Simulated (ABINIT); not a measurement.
## Tm: heat capacity C_V against temperature, fitted and tested on a withheld row

This is not the structure that Tm takes at ambient pressure and room temperature (hexagonal, No. 194); it is a model or a phase of other conditions.

System: Tm, 1 Tm in the cell, space group Fm-3m. Cell as run: a = 3.409, b = 3.409, c = 3.409 Å, angles 60.0, 60.0, 60.0°, 1 atoms. From the study “Phonons of Tm (Fm-3m) against volume”.

Method: DFT PBEsol, scalar-relativistic, plane waves, PseudoDojo norm-conserving, 4f in core pseudopotentials (the lanthanide files made for PBE) (ABINIT 10.8.3). Settings shared by all rows: cutoff 21 Ha, 12×12×12 k-mesh, nonlocal form spherical harmonics, methfessel-paxton occupations, smearing width 0.01 Ha, 4×4×4 q-mesh, DOS mesh 16×16×16. The files freeze the 4f shell of Tm into the core, so its moment is left out. The base run prints -2.9 GPa, mostly the error of a finite basis; the relaxation, with a smoothed and higher cutoff, had brought the cell to rest. An error of this size shows a cutoff that is short for these files. These are harmonic frequencies at zero temperature: anharmonic shifts and linewidths and thermal expansion are left out. Spin-orbit coupling is left out, which can matter for the heavy elements here. The 4f electrons are frozen in the core as for a trivalent ion, in files made for PBE, so their moments and any magnetic order are left out. The structure comes from a database and need not be the phase that is stable at ambient conditions.

Harmonic thermodynamic functions per atom, summed over the density of states scaled to three modes an atom; melting is ignored.

Results; the value marked ? is withheld:

| temperature (K) | heat capacity C_V (J/mol-atom/K) |
| --- | --- |
| 0 | 0.00 |
| 50 | 16.16 |
| 100 | 22.20 |
| 200 | 24.22 |
| 300 | ? |
| 400 | 24.76 |
| 500 | 24.82 |
| 600 | 24.86 |
| 700 | 24.88 |
| 800 | 24.90 |
| 900 | 24.91 |
| 1000 | 24.91 |

What heat capacity C_V should the row at temperature = 300 K hold? Fit a suitable law to the other rows.

**Law.** At high temperature the harmonic heat capacity approaches 3R as C_V = 3R (1 − Θ²/20T² + b/T⁴), a parabola in 1/T², with Θ the second-moment Debye temperature. Only rows above 0.85 × 3R are used. In symbols, C_V = c0 + c1 w + c2 w², w = 10⁴/T², with heat capacity C_V in J/mol-atom/K.

**Fit.** Least squares on 9 rows gives c0 = 24.9419, c1 = -2.9387 and c2 = 0.19683.

| temperature (K) | w | computed | fit | computed − fit |
| --- | --- | --- | --- | --- |
| 100 | 1 | 22.20 | 22.200 | 0.000 |
| 200 | 0.25 | 24.22 | 24.220 | 0.000 |
| 400 | 0.0625 | 24.76 | 24.759 | 0.001 |
| 500 | 0.04 | 24.82 | 24.825 | -0.005 |
| 600 | 0.027778 | 24.86 | 24.860 | 0.000 |
| 700 | 0.020408 | 24.88 | 24.882 | -0.002 |
| 800 | 0.015625 | 24.90 | 24.896 | 0.004 |
| 900 | 0.012346 | 24.91 | 24.906 | 0.004 |
| 1000 | 0.01 | 24.91 | 24.913 | -0.003 |

The intercept, 24.94, stands against 3R = 24.94 J/(mol K). From the linear term, Θ = √(−20 × 10⁴ c1 / c0) = 154 K.

**Prediction.** At temperature = 300 K, w = 0.11111, so the law predicts 24.618 J/mol-atom/K. The computed value is 24.62 J/mol-atom/K, within one unit of its last digit of the prediction. The row lies between fitted rows, so this is an interpolation. The miss is of the size of the rounding of the printed values.

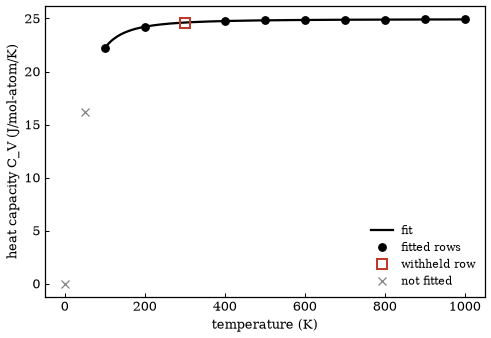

The rows, the fitted law and the withheld row.

Wall times in the study that this comes from, which may hold more runs than are used here (ABINIT, PBEsol, Tm, 1 atom, k-mesh 12×12×12, cutoff 21 Ha), on shared hosts:

| run | q-mesh | hardware | wall time |
| --- | --- | --- | --- |
| single point | – | 4 MPI ranks of Intel Xeon 6975P-C (Granite Rapids) | 7 s |
| phonons by linear response | 4×4×4 | 4 MPI ranks of Intel Xeon 6975P-C (Granite Rapids) | 16 min |
| phonon density of states | 4×4×4 | 1 thread of Intel Xeon 6975P-C (Granite Rapids) | 0.78 s |

Each time is that of one step. Some steps read the files of earlier runs, which need not all be listed here.

[Hosts, paths, dates, database ids (printed as entryN), source tags and the programs' standing remarks are cut or masked in the printed files.]
